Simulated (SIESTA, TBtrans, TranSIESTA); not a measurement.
# Green-function transport: 1,7-heptanediamine between two Au chains, part 2 of 5

The experiment to be met: break-junction conductances of alkanediamines with 2 to 8 carbon atoms on gold decay with β = 0.91 ± 0.03 per methylene group (Single-molecule circuits with well-defined molecular conductance (2006), arXiv cond-mat/0603281). Aim: the current through 1,7-heptanediamine between two Au chains as the bias grows, with the potential solved under bias. The current runs along the third cell vector; the first and last atoms are layers of the leads.

SIESTA 5.4.2, TranSIESTA 5.4.2 and TBtrans 5.4.2; PBE, numerical atomic orbitals (DZP), PseudoDojo norm-conserving files converted to PSML; Green functions with half-infinite leads (the session's first sound run).

So far. Step 2 (Bulk run of the lead): SIESTA lists orbital radii in bohr. The longest on the lead's atoms, 6.13 bohr, is 3.24 Å, so two such orbitals overlap up to 6.49 Å; the nearest atoms of layers two apart are 10.40 Å apart. The projectors of the pseudopotentials let the Hamiltonian reach a little farther than the overlap.

### 3. The junction at zero bias

This step: PBE, numerical atomic orbitals (DZP), PseudoDojo norm-conserving files converted to PSML; open system by non-equilibrium Green functions (TranSIESTA 5.4.2).

The scattering region is made self-consistent with the leads attached; the density comes from a contour in the complex plane, and the charge is free to flow in or out.

Contents of DEV.fdf:

```
SystemLabel DEV
NumberOfAtoms 37
NumberOfSpecies 4
%block ChemicalSpeciesLabel
  1 79 Au
  2 1 H
  3 7 N
  4 6 C
%endblock ChemicalSpeciesLabel
LatticeConstant 1.0 Ang
%block LatticeVectors
  10.609207 0.000000 0.000000
  0.000000 10.901549 0.000000
  0.000000 0.000000 36.694415
%endblock LatticeVectors
AtomicCoordinatesFormat Ang
%block AtomicCoordinatesAndAtomicSpecies
  5.304603 5.450774 1.300000 1
  5.304603 5.450774 3.900000 1
  5.304603 5.450774 6.500000 1
  5.304603 5.450774 9.100000 1
  5.304603 5.450774 11.700000 1
  6.297013 4.248689 12.539692 2
  4.991410 3.711702 13.356658 2
  5.729062 4.414882 13.369390 3
  7.012154 3.250004 14.544499 2
  7.357228 4.985526 14.547891 2
  6.551450 4.243836 14.561093 4
  5.702728 4.412083 15.820213 4
  5.234779 5.404705 15.822530 2
  4.891596 3.672938 15.824030 2
  7.359207 4.984150 17.084077 2
  6.549040 4.244782 17.084078 4
  7.016552 3.252577 17.084200 2
  4.892454 3.673131 18.347207 2
  5.702703 4.412372 18.347208 4
  5.235272 5.404585 18.347208 2
  7.016552 3.252575 19.610214 2
  6.549038 4.244781 19.610337 4
  7.359205 4.984149 19.610341 2
  4.891596 3.672930 20.870384 2
  5.234773 5.404698 20.871885 2
  5.702725 4.412078 20.874202 4
  6.551446 4.243832 22.133323 4
  7.357225 4.985522 22.146523 2
  7.012150 3.250000 22.149919 2
  5.729059 4.414881 23.325025 3
  4.991403 3.711704 23.337756 2
  6.297008 4.248685 24.154724 2
  5.304603 5.450774 24.994415 1
  5.304603 5.450774 27.594415 1
  5.304603 5.450774 30.194415 1
  5.304603 5.450774 32.794415 1
  5.304603 5.450774 35.394415 1
%endblock AtomicCoordinatesAndAtomicSpecies
XC.Functional GGA
XC.Authors PBE
PAO.BasisSize DZP
PAO.EnergyShift 0.01 Ry
PAO.SplitNorm 0.15
Mesh.Cutoff 300 Ry
ElectronicTemperature 300 K
Spin non-polarized
MaxSCFIterations 200
SCF.MustConverge true
SCF.DM.Tolerance 0.002
SCF.H.Tolerance 0.03 eV
TS.SCF.DM.Tolerance 0.0001
TS.SCF.H.Tolerance 2.205e-04 Ry
SCF.Mixer.Method Pulay
SCF.Mixer.Weight 0.1
SCF.Mixer.History 10
WriteMullikenPop 1
%block kgrid.MonkhorstPack
  1 0 0 0.0
  0 1 0 0.0
  0 0 5 0.0
%endblock kgrid.MonkhorstPack
%block TS.Elecs
  Left
  Right
%endblock TS.Elecs
%block TS.Elec.Left
  HS ELEC.TSHS
  DM-init bulk
  chemical-potential Left
  semi-inf-direction -A3
  electrode-position 1
  bulk true
  Eta 0.0001 eV
  Out-of-core true
  tbt.Out-of-core false
%endblock TS.Elec.Left
%block TS.Elec.Right
  HS ELEC.TSHS
  DM-init bulk
  chemical-potential Right
  semi-inf-direction +A3
  electrode-position end -1
  bulk true
  Eta 0.0001 eV
  Out-of-core true
  tbt.Out-of-core false
%endblock TS.Elec.Right
%block TS.ChemPots
  Left
  Right
%endblock TS.ChemPots
%block TS.ChemPot.Left
  mu V/2
  contour.eq
    begin
      C-Left
      T-Left
    end
%endblock TS.ChemPot.Left
%block TS.Contour.C-Left
  part circle
  from -130.0 eV + V/2 to -10 kT + V/2
  points 40
  method g-legendre
%endblock TS.Contour.C-Left
%block TS.Contour.T-Left
  part tail
  from prev to inf
  points 10
  method g-fermi
%endblock TS.Contour.T-Left
%block TS.ChemPot.Right
  mu -V/2
  contour.eq
    begin
      C-Right
      T-Right
    end
%endblock TS.ChemPot.Right
%block TS.Contour.C-Right
  part circle
  from -130.0 eV - V/2 to -10 kT - V/2
  points 40
  method g-legendre
%endblock TS.Contour.C-Right
%block TS.Contour.T-Right
  part tail
  from prev to inf
  points 10
  method g-fermi
%endblock TS.Contour.T-Right
TS.Elecs.Neglect.Principal true
TS.Contours.Eq.Pole 2.5 eV
%block TS.Contours.nEq
  neq
%endblock TS.Contours.nEq
%block TS.Contour.nEq.neq
  part line
  from -|V|/2 - 5 kT to |V|/2 + 5 kT
  delta 0.02 eV
  method mid-rule
%endblock TS.Contour.nEq.neq
SaveElectrostaticPotential true
DM.UseSaveDM true
SolutionMethod transiesta
TS.Voltage 0 eV
TS.SCF.dQ.Converge false
TS.Contours.nEq.Eta 0.005 eV
```

Run with:

```bash
OMP_NUM_THREADS=1 mpirun -n 4 siesta DEV.fdf > main.scf0.out
```

The program printed:

```text
[set-up: chosen lines alone; mixer, timer, moment and ruler lines and repeats of a warning are left out throughout]
                           *  WELCOME TO SIESTA  *
reinit: Reading from file DEV.fdf
reinit: System Label: DEV
Semicore shell(s) with  8 electrons included in the valence for Au
# WARNING: This information might be incomplete!
siesta: System type = chain
initatomlists: Number of atoms, orbitals, and projectors:     37   397   412
redata: Spin configuration                          = none
redata: Mesh Cutoff                                 =   300.0000 Ry
redata: Max. number of SCF Iter                     =      200
Total number of electrons:   246.000000
siesta: k-grid: Number of k-points = 3
ts: Voltage                                         =    0.0000 Volts
ts: Electronic temperature                          =  300.000000 K
ts: Solution method                                 =    BTD
ts:           >> Electrodes <<
ts: >> Left
ts:   Semi-infinite direction for electrode         = negative wrt. E3
ts:   Chemical shift                                =    0.000000 eV
ts:   Electronic temperature                        =  300.000000 K
ts:   Bulk H, S in electrode region                 =    T
ts: >> Right
ts:   Semi-infinite direction for electrode         = positive wrt. E3
ts:   Chemical shift                                =    0.000000 eV
ts:   Electronic temperature                        =  300.000000 K
ts:   Bulk H, S in electrode region                 =    T
ts:            >> Residual contour <<
ts:    Number of poles                              =   16
ts:          >> Equilibrium contour <<
 Left principal cell is perfect!
 Right principal cell is perfect!
Attempting to read DM, EDM from TSDE file... Failed...
Attempting to read DM from file... Failed...
transiesta: Initialization run using siesta
InitMesh: MESH = 120 x 120 x 384 = 5529600
InitMesh: Mesh cutoff (required, used) =   300.000   302.667 Ry
[...]
iscf     Eharris(eV)        E_KS(eV)     FreeEng(eV)     dDmax    Ef(eV) dHmax(eV)
   scf:    1   -42097.913988   -42218.501677   -42218.521240  2.896130 -1.171681 21.748541
   scf:    2   -42265.336252   -42250.802045   -42250.859729  0.575416 -2.260177 24.972250
   scf:    3   -42274.539316   -42266.227959   -42266.299947  0.306836 -2.834808 11.777992
   scf:    4   -42292.915726   -42284.899817   -42284.917014  1.276109 -4.722227  4.284854
   scf:    5   -42286.096206   -42285.666541   -42285.668969  0.211453 -5.047261  1.797479
   scf:    6   -42285.955845   -42285.833802   -42285.837744  0.050210 -5.107661  0.736554
   scf:    7   -42285.896525   -42285.869724   -42285.877996  0.026279 -5.071192  0.561897
   scf:    8   -42285.919764   -42285.904402   -42285.918814  0.036838 -5.089345  0.078540
   scf:    9   -42285.906691   -42285.906346   -42285.918792  0.012906 -5.103948  0.124055
   scf:   10   -42285.905700   -42285.906509   -42285.920554  0.010286 -5.092080  0.057206
   scf:   11   -42285.906093   -42285.906339   -42285.920731  0.003145 -5.090870  0.055228
   scf:   12   -42285.907104   -42285.906789   -42285.920827  0.003726 -5.097265  0.020294
   scf:   13   -42285.905634   -42285.906248   -42285.920929  0.002946 -5.095645  0.012238
   scf:   14   -42285.905308   -42285.905788   -42285.920925  0.001535 -5.095359  0.018908
SCF Convergence by DM+H criterion
max |DM_out - DM_in|         :     0.0015350751
max |H_out - H_in|      (eV) :     0.0189080253
SCF cycle converged after 14 iterations
[...]
*  WELCOME TO TRANSIESTA  *
[...]
transiesta: Initializing bulk DM in electrodes.
[...]
transiesta: Charge distribution, target =    246.00000
Total charge                  [Q]  :    245.82743
Device                        [D]  :    131.48938
Left                          [E1] :    56.55665
Left                 / device [C1] :     0.39070
Right                         [E2] :    56.55665
Right                / device [C2] :     0.39070
Other                         [O]  :      0.44335
Excess charge                [dQ]  : -1.72573E-01
ts-q:         D        E1        C1        E2        C2         dQ
ts-q:   131.623    56.557     0.414    56.557     0.414  0.706E-02
[...]
iscf     Eharris(eV)        E_KS(eV)     FreeEng(eV)     dDmax    Ef(eV) dHmax(eV)
ts-scf:    1   -49681.282667   -49679.277444   -49679.277444  0.051444 -5.095359  0.853698
ts-q:   131.496    56.557     0.413    56.557     0.413 -0.120E+00
ts-scf:    2   -49677.799437   -49678.591173   -49678.591173  0.030659 -5.095359  0.444536
ts-q:   131.413    56.557     0.414    56.557     0.414 -0.203E+00
ts-scf:    3   -49677.608928   -49678.134092   -49678.134092  0.020978 -5.095359  0.304312
ts-q:   131.455    56.557     0.411    56.557     0.411 -0.167E+00
ts-scf:    4   -49678.572441   -49678.345714   -49678.345714  0.019686 -5.095359  0.313367
ts-q:   131.432    56.557     0.412    56.557     0.412 -0.188E+00
ts-scf:    5   -49678.121836   -49678.242066   -49678.242066  0.006578 -5.095359  0.165248
ts-q:   131.383    56.557     0.416    56.557     0.416 -0.228E+00
ts-scf:    6   -49678.041644   -49678.160277   -49678.160277  0.017321 -5.095359  0.259097
ts-q:   131.424    56.557     0.414    56.557     0.414 -0.191E+00
ts-scf:    7   -49678.545014   -49678.340010   -49678.340010  0.012163 -5.095359  0.043528
ts-q:   131.425    56.557     0.414    56.557     0.414 -0.190E+00
ts-scf:    8   -49678.347481   -49678.343462   -49678.343462  0.000234 -5.095359  0.047330
ts-q:   131.418    56.557     0.414    56.557     0.414 -0.197E+00
ts-scf:    9   -49678.225315   -49678.287257   -49678.287257  0.003114 -5.095359  0.011560
ts-q:   131.419    56.557     0.414    56.557     0.414 -0.196E+00
ts-scf:   10   -49678.309004   -49678.297536   -49678.297536  0.000521 -5.095359  0.005264
ts-q:   131.419    56.557     0.414    56.557     0.414 -0.195E+00
ts-scf:   11   -49678.300733   -49678.299064   -49678.299064  0.000067 -5.095359  0.006760
ts-q:   131.419    56.557     0.414    56.557     0.414 -0.196E+00
ts-scf:   12   -49678.289577   -49678.294639   -49678.294639  0.000248 -5.095359  0.000609
ts-q:   131.419    56.557     0.414    56.557     0.414 -0.196E+00
ts-scf:   13   -49678.293552   -49678.294122   -49678.294122  0.000023 -5.095359  0.001252
SCF Convergence by DM+H criterion
max |DM_out - DM_in|         :     0.0000234103
max |H_out - H_in|      (eV) :     0.0012518596
     Q(TS) - Q(dev)          :    -0.1964107520
SCF cycle converged after 13 iterations
[...]
siesta: E_KS(eV) =           -42285.7700
[...]
Max    3.298406    constrained
[...]
Max    3.298406    constrained
[...]
transiesta: Charge distribution, target =    246.00000
Total charge                  [Q]  :    245.80359
Device                        [D]  :    131.41854
Left                          [E1] :    56.55665
Left                 / device [C1] :     0.41420
Right                         [E2] :    56.55665
Right                / device [C2] :     0.41420
Other                         [O]  :      0.44335
Excess charge                [dQ]  : -1.96411E-01
[...]
siesta: Final energy (eV):
siesta:  Band Struct. =   -7310.602303
siesta:       Kinetic =   13104.075168
siesta:       Hartree =   36486.806501
siesta:         Edftu =       0.000000
siesta:       Eso     =       0.000000
siesta:    Ext. field =       0.000000
siesta:         Exch. =   -7376.690675
siesta:         Corr. =    -462.977579
siesta:     Bulk bias =       0.000000
siesta:   Exch.-corr. =   -7839.668254
siesta:  Ion-electron =  -87444.091633
siesta:       Ion-ion =    3407.108260
siesta:       Ekinion =       0.000000
siesta: D3 dispersion =       0.000000
siesta:         Total =  -42285.769958
ts:         E-dN  =       0.000000
ts:     Band Stru =   -3427.877127
ts:       Kinetic =    6116.276064
ts:      Ion-elec =  -87848.816693
ts:         Total =  -49678.294122
siesta:         Fermi =      -5.095359
[...]
WARNING: BASIS_ENTHALPY and BASIS_HARRIS_ENTHALPY files are deprecated. They will be removed in future releases.
[...]
dhscf: Vacuum level (max, mean) =    0.077206   -0.638444 eV
[...]
Job completed
Job completed
```

The job ended after 62 s (4 MPI ranks of Arm Neoverse N1, shared host; peak memory 1.5 GiB).

This step gave:

| Quantity | Value |
| --- | --- |
| orbitals | 397 |
| excess charge of the open region | -0.196 e |

The open region is not held to a fixed charge; it ends 0.20 electron under neutrality, which is much: levels can be shifted. The largest force on an atom between the electrode layers and over 3 Å from them is 4.4 eV/Å, so this geometry lies far from its minimum at this level.

### 4. Transmission at zero bias

This step: PBE, numerical atomic orbitals (DZP), PseudoDojo norm-conserving files converted to PSML; open system by non-equilibrium Green functions (TBtrans 5.4.2).

T(E) comes from the Green function of the saved Hamiltonian with both leads attached, energy by energy.

Contents of TBT.fdf:

```
TS.Voltage 0 eV
%block TBT.k
  1 0 0 0.0
  0 1 0 0.0
  0 0 1 0.0
%endblock TBT.k
%block TBT.Contour.line
  from -2.0125 eV to 2.0125 eV
  delta 0.025 eV
  method mid-rule
%endblock TBT.Contour.line
TBT.T.Bulk true
TBT.DOS.Gf true
TBT.T.Eig 3
TBT.Elecs.Eta 0.0001 eV
TBT.DOS.A true
TBT.Current.Orb true
%include DEV.fdf
```

Run with:

```bash
OMP_NUM_THREADS=1 mpirun -n 4 tbtrans TBT.fdf > main.tbt0.out
```

The program printed:

```text
[set-up: chosen lines alone; mixer, timer, moment and ruler lines and repeats of a warning are left out throughout]
                           *  WELCOME TO TBtrans  *
reinit: Reading from file TBT.fdf
reinit: System Label: DEV
tbt: Number of transport k-points = 1
tbt: Electronic temperature (reference)             =  300.0000 K
tbt: No applied bias
tbt:           >> Electrodes <<
tbt: >> Left
tbt:   Chemical shift                               =    0.000000 eV
tbt:   Electronic temperature                       =  300.000000 K
tbt:   Electrode self-energy imaginary Eta          =  0.1000E-03 eV
tbt: >> Right
tbt:   Chemical shift                               =    0.000000 eV
tbt:   Electronic temperature                       =  300.000000 K
tbt:   Electrode self-energy imaginary Eta          =  0.1000E-03 eV
ts:              >> TBtrans contour <<
 Left principal cell is perfect!
 Right principal cell is perfect!
Region (31): [A]-device
  [ 4 -- 34 ]
  [ 1 -- 3 ]
  [ 4 -- 5 ]
  [ 35 -- 37 ]
  [ 33 -- 34 ]
Region (5): [TRI] device region
tbt: [memory] sum of electrode and sparse: 2.434 MB
tbt: Estimated file size of DEV.TBT.nc: 25.601 MB
[...]
Currents (ensure entire Fermi function window):
Left -> Right, V [V] / I [A]:  0.00000     V /  0.00000     A
Left -> Right, V [V] / P [W]:  0.00000     V /  0.00000     W
```

Run time: 3.3 s. Hardware: 4 MPI ranks; peak memory 0.23 GiB.

Numbers from this step:

```yaml
transmission_at_the_fermi_level: 7.54e-5
open_channels_of_the_lead: 0.9996
conductance: 7.67e-5 G₀
thermopower: 10.05 μV/K
```

One spin. Transmission against energy, zero at the Fermi level:

```
energy (eV)  transmission
    -2.0000        0.0128
    -1.9500        0.0154
    -1.7500       0.00406
    -1.5000       0.00104
    -1.2500        4.9e-4
    -1.0000        2.7e-4
    -0.7500        2.0e-4
    -0.5000        1.4e-4
    -0.2500        1.0e-4
     0.0000        7.5e-5
     0.2500        5.2e-5
     0.5000        3.7e-5
     0.7500        2.6e-5
     1.0000        2.0e-5
     1.2500        1.5e-5
     1.5000        1.2e-5
     1.7500        1.0e-5
     2.0000        8.2e-6
```

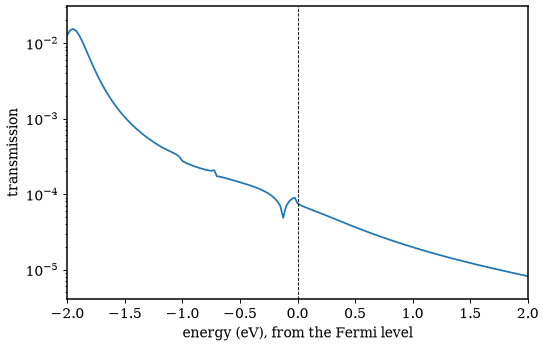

Transmission, plotted against energy.

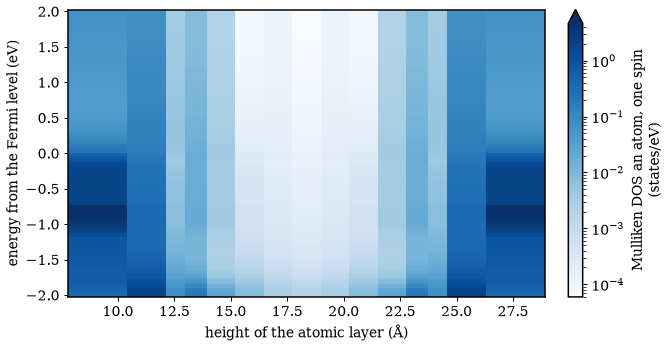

Mulliken DOS an atom, one spin over height of the atomic layer and energy from the Fermi level.

One spin. The open channels of the lead by energy, zero at the Fermi level:

| energy (eV) | open channels of the lead |
| --- | --- |
| -2.000 | 3.00 |
| -1.800 | 3.00 |
| -1.600 | 3.00 |
| -1.400 | 3.00 |
| -1.200 | 3.00 |
| -1.000 | 5.99 |
| -0.800 | 5.99 |
| -0.600 | 4.00 |
| -0.400 | 4.00 |
| -0.200 | 4.00 |
| 0.000 | 1.000 |
| 0.200 | 1.000 |
| 0.400 | 1.000 |
| 0.600 | 1.000 |
| 0.800 | 1.000 |
| 1.000 | 1.000 |
| 1.200 | 1.000 |
| 1.400 | 1.000 |
| 1.600 | 1.000 |
| 1.800 | 1.000 |
| 2.000 | 1.000 |

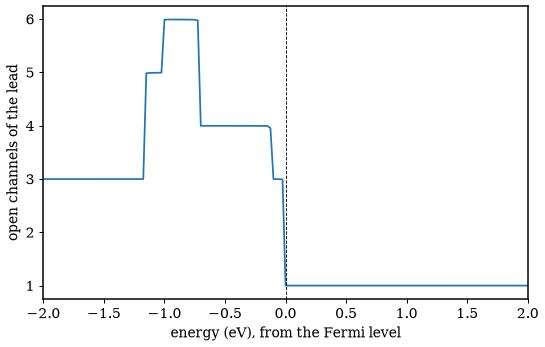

Open channels of the lead against energy.

Table of eigenchannel transmission, channel 1 by energy, zero at the Fermi level:

```
energy (eV)  eigenchannel transmission, channel 1
     -2.000                                0.0128
     -1.800                               0.00596
     -1.600                               0.00162
     -1.400                                7.3e-4
     -1.200                                4.4e-4
     -1.000                                2.7e-4
     -0.800                                2.1e-4
     -0.600                                1.6e-4
     -0.400                                1.3e-4
     -0.200                                8.8e-5
      0.000                                7.5e-5
      0.200                                5.6e-5
      0.400                                4.2e-5
      0.600                                3.2e-5
      0.800                                2.5e-5
      1.000                                2.0e-5
      1.200                                1.6e-5
      1.400                                1.3e-5
      1.600                                1.1e-5
      1.800                                9.6e-6
      2.000                                8.2e-6
```

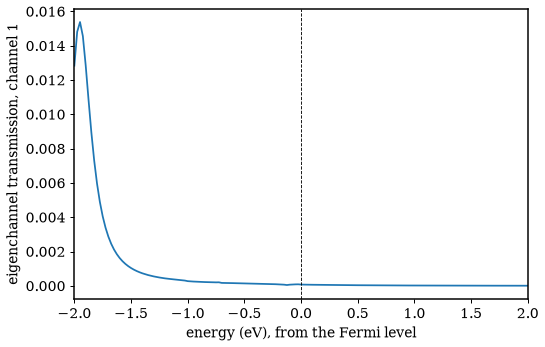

Eigenchannel transmission, channel 1 against energy.

The conductance is 7.7e-5 G0. By hand: With G0 = 2e²/h = 77.48 µS, G = 7.7e-5 × 77.48 µS = 0.00594 µS, a resistance of 168 MΩ.

(Part 2 of 5 ends here.)

[Logs are printed without paths, hosts, clocks, repeated set-up lines and the standing remarks that a program may print on its own settings, such as how far it seeks lower states.]

[Hosts, paths, dates, database ids (printed as entryN), source tags and the programs' standing remarks are cut or masked in the printed files.]

[The hand estimate by Mott's formula is printed only where it lies within 25 % of the full integral.]
